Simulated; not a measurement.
# MoP: vibrational heat capacity

MoP (space group P6̄m2, No. 187), a = 3.191 Å and c = 3.157 Å. The phonons behind the curve were computed with LDA by density-functional perturbation theory on 3 × 3 × 4 wavevectors (a plane-wave cutoff of 420 eV and 15 × 15 × 12 k-points), at the computed lattice constants.

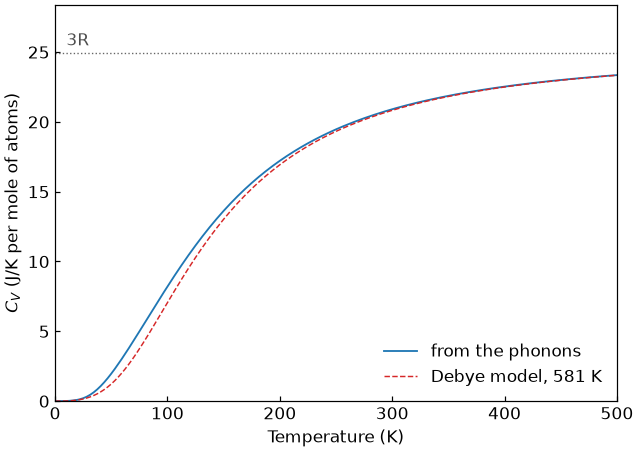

At 300 K the heat capacity is 20.9 J/K per mole of atoms, 84 % of the classical 3R = 24.9. Half of 3R is reached at 138 K and 90 % at 393 K. The highest phonon frequency is 457 cm⁻¹, which corresponds to 657 K: far below that temperature the stiffest modes are hardly excited. The dashed line is a Debye model with 581 K, taken from the second moment of the spectrum. It departs most near 81 K, where it is 1.3 J/K lower than the sum over the computed modes. The calculation is harmonic and at constant volume, so a measured heat capacity at constant pressure lies somewhat higher at high temperature.

The run (DFPT phonons, LDA, MoP, 2 atoms, k-mesh 15×15×12, cutoff 420 eV, q-mesh 3×3×4) took 3.5 min on 4 threads of Arm Neoverse V2, shared host.
